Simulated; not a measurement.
# The valence band of LiPF6 as photoemission sees it, part 2 of 3

What would valence photoemission of LiPF6 look like, and what sets its shape?

DFT, PBEsol, plane-wave PAW, default files, scalar-relativistic (the session's first sound run).

So far. Step 2 (Self-consistent run, DOS and bands): At this lattice the functional leaves a pressure of 3.1 GPa, which widens the bands against the functional's own equilibrium.

### 3. With r²SCAN

This step: DFT, r2SCAN, plane-wave PAW, default files, scalar-relativistic.

The run is repeated with r²SCAN on the same cell, to see how much the levels hang on the functional.

Input file input.yaml:

```yaml
crystal:
  lattice:
    - [2.4012630203, 1.3863698512, 4.1537747338]
    - [-2.4012630203, 1.3863698512, 4.1537747338]
    - [0.0, -2.7727397023, 4.1537747338]
  atoms:
    - { symbol: P, position: [0.0, 0.0, 0.0] }
    - { symbol: F, position: [0.32608429, 0.1169386, 0.7813682] }
    - { symbol: F, position: [0.7813682, 0.32608429, 0.1169386] }
    - { symbol: F, position: [0.1169386, 0.7813682, 0.32608429] }
    - { symbol: F, position: [0.2186318, 0.67391571, 0.8830614] }
    - { symbol: F, position: [0.8830614, 0.2186318, 0.67391571] }
    - { symbol: F, position: [0.67391571, 0.8830614, 0.2186318] }
    - { symbol: Li, position: [0.5, 0.5, 0.5] }
kpoints:
  mp_grid: { grid: [6, 6, 6] }
  band_path:
    path:
      - [[0.0, 0.0, 0.0], [-0.5, -0.5, -0.5], [-0.240931, -0.759069, -0.5]]
      - [[0.240931, -0.5, -0.240931], [0.0, -0.5, 0.0], [0.0, 0.0, 0.0], [0.370466, -0.370466, 0.0]]
      - [[0.0, -0.629534, -0.370466], [0.0, -0.5, -0.5], [0.0, 0.0, 0.0]]
    npoints: 12
scf:
  occupations: { method: fermi_dirac, width: 0.02 }
  n_extra_bands: 20
hamiltonian:
  xc: r2scan
  pseudopotentials: { kind: paw }
output:
  forces: true
  stress: true
  dos:
    projected: true
    de: 0.05
    e_range: [-28, 12]
    nscf_kmesh: { grid: [10, 10, 10] }
  fatbands: true
```

Run with:

```sh
$ dft run input.yaml --threads 2 --pin off --max-ram 4096MiB --backend cpu --events-out ev --progress --plain --runs-dir out
```

Numbers of over 12 decimals in the logs are rounded to 6 here.

Output:

```text
[...]
Crystal: 8 atoms, lattice volume = 82.968 Å³
Basis set: ecut = 500 eV, 2115 PW (Γ), exchange–correlation on 160×160×160 points (64 copies of the dense FFT grid, shifted against one another)
Bands: 45, of which v1, the nominal top of the filled ones, is band 25 counted from 1 (24 counted from 0)
Symmetry: 6 space group operations
[...]
k-points: 40 of 216
[...]
SCF iter   1: F=—  HF=-5828.931136 eV  |F-HF|=—  |Δ(HF+E_count)|=         —  Δρ=9.17e-3  dr2=7.15e-2  dr2_τ=4.24e-1  ethr=1.77e-3  ⟨swp⟩=7.3  Hψ=10297  notcnv=0  defer=127
[...]
SCF iter   7: F=-5829.111952 eV  HF=-5829.111952 eV  |F-HF|=8.00e-10  |Δ(HF+E_count)|=   2.17e-8  Δρ=5.81e-6  dr2=1.76e-8  dr2_τ=7.43e-10  ethr=2.00e-10  ⟨swp⟩=12.2  Hψ=10752  notcnv=0
SCF 1 converged in 7 iterations: F = -5829.111952 eV  dr2 = 1.76e-8
[...]
NSCF: frozen V_eff on 87 k-points
[...]
SCF converged after 7 iterations
Free energy (F): -5829.111952 eV
[...]
Internal energy: -5829.111952 eV  (E = F + TS)
E sigma→0 (E₀):  -5829.111952 eV
Fermi energy:    4.582514 eV
[...]
--- Forces (eV/Å), atoms counted from 1 ---
  atom   1  P     -0.00000000     0.00000000     0.00000000
  atom   2  F     -0.00669805    -0.08760864    -0.06549834
  atom   3  F      0.07922034     0.03800364    -0.06549834
  atom   4  F     -0.07252229     0.04960500    -0.06549834
  atom   5  F     -0.07922034    -0.03800364     0.06549834
  atom   6  F      0.07252229    -0.04960500     0.06549834
  atom   7  F      0.00669805     0.08760864     0.06549834
  atom   8  Li    -0.00000000     0.00000000     0.00000000
  max |Σ_I F_I| component: 1.39e-17 eV/Å
--- Stress (GPa, compression-positive) ---
        0.466853       0.000001      -0.000000
       -0.000001       0.466853       0.000000
       -0.000000       0.000000       0.936125
  P = ⅓ Tr σ = 0.6233 GPa (6.233 kbar)
--- Band table (eV; the first three rows and the last of 40) ---
  k-point 0: bands = [... 21 lower, -0.7389, -0.4523, -0.1260, -0.1260, 9.2038, 13.1355, 14.0256, 14.5012, ... 16 higher]
  k-point 1: bands = [... 21 lower, -0.7740, -0.3838, -0.1367, -0.1233, 9.5130, 12.9879, 14.3267, 14.4752, ... 16 higher]
  k-point 2: bands = [... 21 lower, -0.7935, -0.2965, -0.1841, -0.1409, 10.1380, 12.9869, 14.2427, 14.9621, ... 16 higher]
  k-point 39: bands = [... 21 lower, -0.7925, -0.4553, -0.2213, -0.2213, 10.5005, 12.9292, 13.9814, 16.0032, ... 16 higher]
```

Run time: 44 s. Hardware: 2 threads of Arm Neoverse V1, shared host; peak memory 0.77 GiB; 88 s of CPU time.

This step gave:

```yaml
free_energy: -5829.1120 eV
fermi_energy: 4.583 eV
pressure: 0.6233 GPa
gap_on_the_k_mesh: 9.327 eV
gap_on_the_path: 9.326 eV
least_direct_gap_on_the_path: 9.330 eV
valence_top_on_path: 6.00e-4 eV
```

The electronic bands at the labelled points (eV, zero at the valence-band maximum; v1 is the highest filled band, c1 the lowest empty one):

| point | v4 | v3 | v2 | v1 |
| --- | --- | --- | --- | --- |
| Γ | -0.62 | -0.33 | 0.00 | 0.00 |
| T | -0.67 | -0.33 | -0.10 | -0.10 |
| H2 | -0.98 | -0.15 | -0.10 | -0.07 |
| jump to H0 | -0.98 | -0.15 | -0.10 | -0.07 |
| L | -0.67 | -0.15 | -0.10 | -0.03 |
| Γ | -0.62 | -0.33 | 0.00 | 0.00 |
| S0 | -0.74 | -0.13 | -0.11 | -0.05 |
| jump to S2 | -0.74 | -0.13 | -0.11 | -0.05 |
| F | -0.72 | -0.20 | -0.16 | 0.00 |
| Γ | -0.62 | -0.33 | 0.00 | 0.00 |

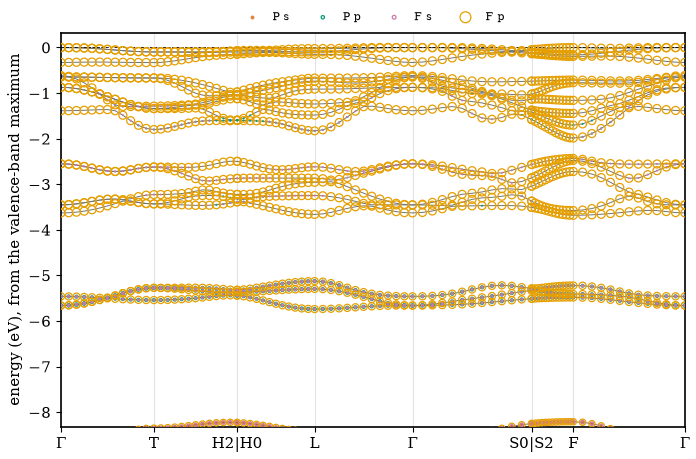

Electronic bands along the path; dots are coloured as in the legend, and their area grows with the weight.

Maxima picked by a test of local sharpness, so broad peaks and shoulders can be missing; peaks within 0.45 eV of a curve's cut are left out. Valence peaks, by row:

| photon energy (eV) | binding energy (eV) | height (% of the maximum within 13 eV) | main shell | its share (%) |
| --- | --- | --- | --- | --- |
| 100 | 22.58 | 72.59 | F 2s | 92.85 |
| 100 | 21.73 | 58.99 | F 2s | 99.08 |
| 100 | 8.333 | 22.55 | F 2p | 76.69 |
| 100 | 5.383 | 60.68 | F 2p | 89.95 |
| 100 | 3.433 | 56.27 | F 2p | 99.58 |
| 100 | 2.783 | 56.43 | F 2p | 99.47 |
| 100 | 0.8826 | 78.94 | F 2p | 99.89 |
| 100 | 0.08256 | 100 | F 2p | 99.96 |
| 1487 | 22.58 | 1041 | F 2s | 98.53 |
| 1487 | 21.73 | 890 | F 2s | 99.93 |
| 1487 | 8.333 | 100 | F 2s | 59.09 |
| 1487 | 5.383 | 98.89 | F 2s | 59.72 |
| 1487 | 3.383 | 35.1 | F 2p | 91.5 |
| 1487 | 2.783 | 36.41 | F 2p | 88.43 |
| 1487 | 0.9326 | 46.37 | F 2p | 97.32 |
| 1487 | 0.08256 | 57.86 | F 2p | 99.09 |
| 2150 | 22.58 | 1032 | F 2s | 98.9 |
| 2150 | 21.73 | 885.5 | F 2s | 99.95 |
| 2150 | 8.333 | 100 | F 2s | 58.8 |
| 2150 | 5.383 | 85.34 | F 2s | 68.87 |
| 2150 | 3.333 | 23.67 | F 2p | 87.27 |
| 2150 | 2.783 | 24.95 | F 2p | 83.27 |
| 2150 | 1.133 | 30.3 | F 2p | 94.62 |
| 2150 | 0.9826 | 30.36 | F 2p | 95.6 |
| 2150 | 0.08256 | 37.52 | F 2p | 98.61 |
| 5950 | 22.58 | 952.6 | F 2s | 99.54 |
| 5950 | 21.73 | 822.4 | F 2s | 99.98 |
| 5950 | 8.333 | 100 | F 2s | 54.63 |
| 5950 | 5.383 | 62.67 | F 2s | 87.11 |
| 5950 | 3.333 | 8.452 | F 2p | 67.27 |
| 5950 | 2.733 | 9.582 | F 2p | 59.18 |
| 5950 | 1.233 | 9.49 | F 2p | 81.36 |
| 5950 | 0.08256 | 10.67 | F 2p | 95.41 |

Spectra as before, but with a recipe of its own (widths, and in some runs the light), which changes peak heights and what is resolved: Gaussian 0.1 eV, Lorentzian 0.2 eV plus 0 times the binding energy, linear light, analyser at 0°, Fermi edge at 300 K; some photon energies differ too.

The two runs compared:

| quantity | this run | base run | difference |
| --- | --- | --- | --- |
| gap on the path (eV) | 9.3265 | 8.2629 | 1.06 |
| least direct gap on the path (eV) | 9.3298 | 8.2666 | 1.06 |
| gap on the k-mesh (eV) | 9.3270 | 8.2634 | 1.06 |

The two runs differ clearly in the gap on the path: 9.33 eV against 8.26 eV.

At this level the gap is 9.33 eV on the path.

### 4. With LDA

This step: DFT, LDA, plane-wave PAW, default files, scalar-relativistic.

The run is repeated with LDA on the same cell, to see how much the levels hang on the functional.

Edit input.yaml of step 3 so:

```diff
@@ -26,3 +26,3 @@
 hamiltonian:
-  xc: r2scan
+  xc: lda
   pseudopotentials: { kind: paw }
```

Output:

```text
[...]
Crystal: 8 atoms, lattice volume = 82.968 Å³
Basis set: ecut = 420 eV, 1627 PW (Γ)
Bands: 45, of which v1, the nominal top of the filled ones, is band 25 counted from 1 (24 counted from 0)
Symmetry: 6 space group operations
[...]
k-points: 40 of 216
[...]
SCF iter   1: F=—  HF=-5695.968739 eV  |F-HF|=—  |Δ(HF+E_count)|=         —  Δρ=1.94e-2  dr2=2.03e-1  ethr=1.77e-3  ⟨swp⟩=8.1  Hψ=10753  notcnv=0  defer=73
[...]
SCF iter   6: F=-5695.899285 eV  HF=-5695.899285 eV  |F-HF|=4.01e-8  |Δ(HF+E_count)|=   3.51e-7  Δρ=9.29e-6  dr2=4.96e-8  ethr=2.00e-10  ⟨swp⟩=11.8  Hψ=11180  notcnv=0
SCF 1 converged in 6 iterations: F = -5695.899285 eV  dr2 = 4.96e-8
[...]
SCF converged after 6 iterations
Free energy (F): -5695.899285 eV
[...]
Internal energy: -5695.899285 eV  (E = F + TS)
E sigma→0 (E₀):  -5695.899285 eV
Fermi energy:    4.287387 eV
[...]
--- Forces (eV/Å), atoms counted from 1 ---
  atom   1  P     -0.00000000     0.00000000    -0.00000000
  atom   2  F     -0.07655671    -0.11913212    -0.09417693
  atom   3  F      0.14144980    -0.00673400    -0.09417693
  atom   4  F     -0.06489309     0.12586611    -0.09417693
  atom   5  F     -0.14144980     0.00673400     0.09417693
  atom   6  F      0.06489309    -0.12586611     0.09417693
  atom   7  F      0.07655671     0.11913212     0.09417693
  atom   8  Li     0.00000000     0.00000000    -0.00000000
  max |Σ_I F_I| component: 1.39e-17 eV/Å
--- Stress (GPa, compression-positive) ---
       -2.450414       0.000000      -0.000000
       -0.000000      -2.450414       0.000000
       -0.000000       0.000000      -2.308019
  P = ⅓ Tr σ = -2.4029 GPa (-24.029 kbar)
--- Band table (eV; the first three rows and the last of 40) ---
  k-point 0: bands = [... 21 lower, -0.4517, -0.1455, 0.1926, 0.1926, 8.2953, 12.0409, 12.8358, 13.2303, ... 16 higher]
  k-point 1: bands = [... 21 lower, -0.4809, -0.0749, 0.1809, 0.1963, 8.5964, 11.8917, 13.1209, 13.2304, ... 16 higher]
  k-point 2: bands = [... 21 lower, -0.4963, 0.0148, 0.1313, 0.1779, 9.1869, 11.9119, 13.0634, 13.8100, ... 16 higher]
  k-point 39: bands = [... 21 lower, -0.4919, -0.1526, 0.0932, 0.0932, 9.5326, 11.8996, 12.8595, 14.7411, ... 16 higher]
```

Run time: 25 s. Hardware: 2 threads; peak memory 0.51 GiB; 50 s of CPU time.

This step gave:

- free energy: -5695.8993 eV
- Fermi energy: 4.287 eV
- pressure: -2.403 GPa
- gap on the k-mesh: 8.099 eV
- share of occupied states in no projected shell: 0.0089 of the occupied states in the window
- gap on the path: 8.099 eV
- least direct gap on the path: 8.103 eV
- valence top on path: 4.00e-4 eV

The electronic bands at the labelled points (eV, zero at the valence-band maximum; v1 is the highest filled band, c1 the lowest empty one):

| point | v4 | v3 | v2 | v1 |
| --- | --- | --- | --- | --- |
| Γ | -0.65 | -0.34 | 0.00 | 0.00 |
| T | -0.69 | -0.35 | -0.10 | -0.10 |
| H2 | -0.99 | -0.15 | -0.10 | -0.07 |
| jump to H0 | -0.99 | -0.15 | -0.10 | -0.07 |
| L | -0.69 | -0.16 | -0.10 | -0.03 |
| Γ | -0.65 | -0.34 | 0.00 | 0.00 |
| S0 | -0.75 | -0.14 | -0.11 | -0.05 |
| jump to S2 | -0.75 | -0.14 | -0.11 | -0.05 |
| F | -0.73 | -0.20 | -0.17 | -0.01 |
| Γ | -0.65 | -0.34 | 0.00 | 0.00 |

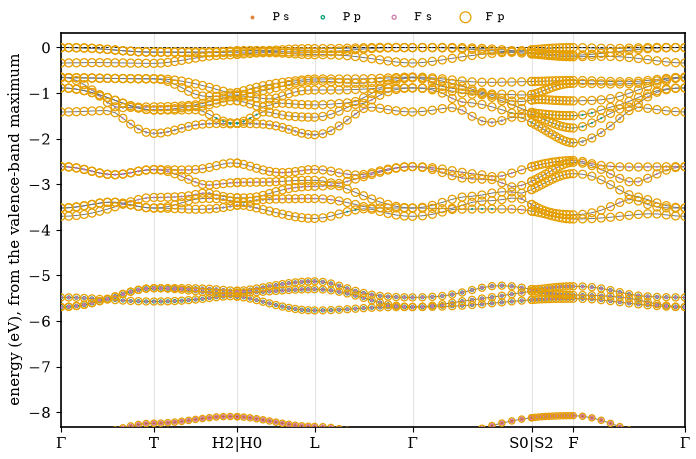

Electronic bands along the path; dots are coloured as in the legend, and their area grows with the weight.

The two runs compared:

| quantity | this run | base run | difference |
| --- | --- | --- | --- |
| gap on the path (eV) | 8.0986 | 8.2629 | -0.164 |
| least direct gap on the path (eV) | 8.1027 | 8.2666 | -0.164 |
| gap on the k-mesh (eV) | 8.0990 | 8.2634 | -0.164 |

The two runs differ clearly in the gap on the k-mesh: 8.10 eV against 8.26 eV.

At this level the gap is 8.10 eV on the path.

### 5. Other settings

This step: DFT, PBEsol, plane-wave PAW, default files, scalar-relativistic; changed: scf.lower_state_search = "light", scf.eigensolver.kind = "davidson", basis.precision = "f64".

Some settings are changed to see whether the read-outs move.

Edit input.yaml of step 4 so:

```diff
@@ -16,8 +16,2 @@
   mp_grid: { grid: [6, 6, 6] }
-  band_path:
-    path:
-      - [[0.0, 0.0, 0.0], [-0.5, -0.5, -0.5], [-0.240931, -0.759069, -0.5]]
-      - [[0.240931, -0.5, -0.240931], [0.0, -0.5, 0.0], [0.0, 0.0, 0.0], [0.370466, -0.370466, 0.0]]
-      - [[0.0, -0.629534, -0.370466], [0.0, -0.5, -0.5], [0.0, 0.0, 0.0]]
-    npoints: 12
 scf:
@@ -25,4 +19,6 @@
   n_extra_bands: 20
+  lower_state_search: light
+  eigensolver: { kind: davidson }
 hamiltonian:
-  xc: lda
+  xc: pbesol
   pseudopotentials: { kind: paw }
@@ -36,2 +32,3 @@
     nscf_kmesh: { grid: [10, 10, 10] }
-  fatbands: true
+basis:
+  precision: f64
```

Output:

```text
[...]
Crystal: 8 atoms, lattice volume = 82.968 Å³
Basis set: ecut = 420 eV, 1627 PW (Γ), exchange–correlation on 72×72×72 points (8 copies of the dense FFT grid, shifted against one another)
Bands: 45, of which v1, the nominal top of the filled ones, is band 25 counted from 1 (24 counted from 0)
Symmetry: 6 space group operations
[...]
k-points: 40 of 216
[...]
SCF iter   1: F=—  HF=-5751.223799 eV  |F-HF|=—  |Δ(HF+E_count)|=         —  Δρ=1.47e-2  dr2=1.02e-1  ethr=1.77e-3  ⟨swp⟩=10.8  Hψ=9264  notcnv=0
[...]
SCF iter   6: F=-5751.191682 eV  HF=-5751.191682 eV  |F-HF|=1.16e-9  |Δ(HF+E_count)|=   5.25e-7  Δρ=7.47e-6  dr2=1.38e-8  ethr=5.87e-10  ⟨swp⟩=4.0  Hψ=3963  notcnv=0
SCF 1 converged in 6 iterations: F = -5751.191682 eV  dr2 = 1.38e-8
  Residual-converged pass: ⟨swp⟩=3.0  Hψ=3132  notcnv=0  max |occ|·‖R‖ = 6.3e-6 eV (tolerance 6.7e-6 eV)  dr2=1.39e-8  dr2_onsite=2.24e-9  max |Δocc| = 0.0e0
[...]
SCF converged after 6 iterations
Free energy (F): -5751.191682 eV
[...]
Internal energy: -5751.191682 eV  (E = F + TS)
E sigma→0 (E₀):  -5751.191682 eV
Fermi energy:    4.679434 eV
[...]
--- Forces (eV/Å), atoms counted from 1 ---
  atom   1  P      0.00000000     0.00000000    -0.00000000
  atom   2  F      0.06618034     0.07913892     0.06047405
  atom   3  F     -0.10162649     0.01774439     0.06047405
  atom   4  F      0.03544615    -0.09688331     0.06047405
  atom   5  F      0.10162649    -0.01774439    -0.06047405
  atom   6  F     -0.03544615     0.09688331    -0.06047405
  atom   7  F     -0.06618034    -0.07913892    -0.06047405
  atom   8  Li     0.00000000     0.00000000    -0.00000000
  max |Σ_I F_I| component: 1.39e-17 eV/Å
--- Stress (GPa, compression-positive) ---
        2.988623       0.000001      -0.000000
       -0.000001       2.988623       0.000000
       -0.000000       0.000000       3.290523
  P = ⅓ Tr σ = 3.0893 GPa (30.893 kbar)
--- Band table (eV; the first three rows and the last of 40) ---
  k-point 0: bands = [... 21 lower, -0.1320, 0.1705, 0.5028, 0.5028, 8.7693, 12.6325, 13.3677, 13.7418, ... 16 higher]
  k-point 1: bands = [... 21 lower, -0.1629, 0.2396, 0.4915, 0.5059, 9.0639, 12.4758, 13.6426, 13.7469, ... 16 higher]
  k-point 2: bands = [... 21 lower, -0.1793, 0.3276, 0.4425, 0.4880, 9.6408, 12.4939, 13.6055, 14.3471, ... 16 higher]
  k-point 39: bands = [... 21 lower, -0.1755, 0.1653, 0.4053, 0.4053, 9.9847, 12.4379, 13.4904, 15.1791, ... 16 higher]
```

Wall time 19 s (2 threads); peak memory 0.52 GiB.

Numbers from this step:

| Item | Value |
| --- | --- |
| free energy | -5751.1917 eV |
| Fermi energy | 4.679 eV |
| pressure | 3.089 GPa |
| gap on the k-mesh | 8.263 eV |
| share of occupied states in no projected shell | 0.0087 of the occupied states in the window |

Maxima picked by a test of local sharpness, so broad peaks and shoulders can be missing; peaks within 0.45 eV of a curve's cut are left out. Valence peaks, by row:

| photon energy (eV) | binding energy (eV) | height (% of the maximum within 13 eV) | main shell | its share (%) |
| --- | --- | --- | --- | --- |
| 60 | 8.315 | 6.597 | F 2p | 86.83 |
| 60 | 5.415 | 28.24 | F 2p | 94.37 |
| 60 | 3.365 | 38.44 | F 2p | 99.66 |
| 60 | 2.815 | 40.38 | F 2p | 99.67 |
| 60 | 0.8649 | 67.13 | F 2p | 99.91 |
| 60 | 0.1149 | 100 | F 2p | 99.97 |
| 100 | 21.11 | 10.45 | F 2s | 92.99 |
| 100 | 8.315 | 7.318 | F 2p | 78.25 |
| 100 | 5.415 | 29.51 | F 2p | 90.31 |
| 100 | 3.365 | 38.53 | F 2p | 99.4 |
| 100 | 2.815 | 40.49 | F 2p | 99.38 |
| 100 | 0.8649 | 67.15 | F 2p | 99.85 |
| 100 | 0.1149 | 100 | F 2p | 99.94 |
| 1487 | 21.06 | 168 | F 2s | 98.16 |
| 1487 | 8.265 | 35.57 | F 2s | 57.52 |
| 1487 | 5.415 | 62.11 | F 2s | 48.14 |
| 1487 | 3.365 | 41.24 | F 2p | 91.99 |
| 1487 | 2.815 | 43.71 | F 2p | 91.18 |
| 1487 | 0.8649 | 67.9 | F 2p | 97.81 |
| 1487 | 0.1149 | 100 | F 2p | 98.99 |
| 5950 | 21.06 | 422.8 | F 2s | 98.82 |
| 5950 | 8.315 | 91.84 | F 2s | 56.31 |
| 5950 | 5.415 | 100 | F 2s | 75.76 |
| 5950 | 3.365 | 33.15 | F 2p | 75.3 |
| 5950 | 2.815 | 35.88 | F 2p | 73.08 |
| 5950 | 0.8649 | 47.39 | F 2p | 92.21 |
| 5950 | 0.1149 | 67.72 | F 2p | 96.17 |

Spectra as before, but with a recipe of its own (widths, and in some runs the light), which changes peak heights and what is resolved: Gaussian 0.2 eV, Lorentzian 0.05 eV plus 0.08 times the binding energy, unpolarised light, analyser at 54.7°, Fermi edge at 77 K; some photon energies differ too.

Side by side:

| quantity | this run | base run | difference |
| --- | --- | --- | --- |
| gap on the k-mesh (eV) | 8.2634 | 8.2634 | -4.7e-5 |

The gap on the k-mesh moves by 0.00 eV at most against the base run, and the converged energy is the same to the last digits.

[end of part 2 of 3]

[Logs are printed without paths, hosts, clocks, repeated set-up lines and the standing remarks that a program may print on its own settings, such as how far it seeks lower states.]

[Hosts, paths, dates, database ids (printed as entryN), source tags and the programs' standing remarks are cut or masked in the printed files.]

[Maps of the electrostatic potential energy from the program leave out the sawtooth potential of an applied field or a dipole correction, so their vacuum need not be flat; work functions include it.]

[Peak lists hold at most the 14 tallest peaks of each spectrum; further lines can be left out.]
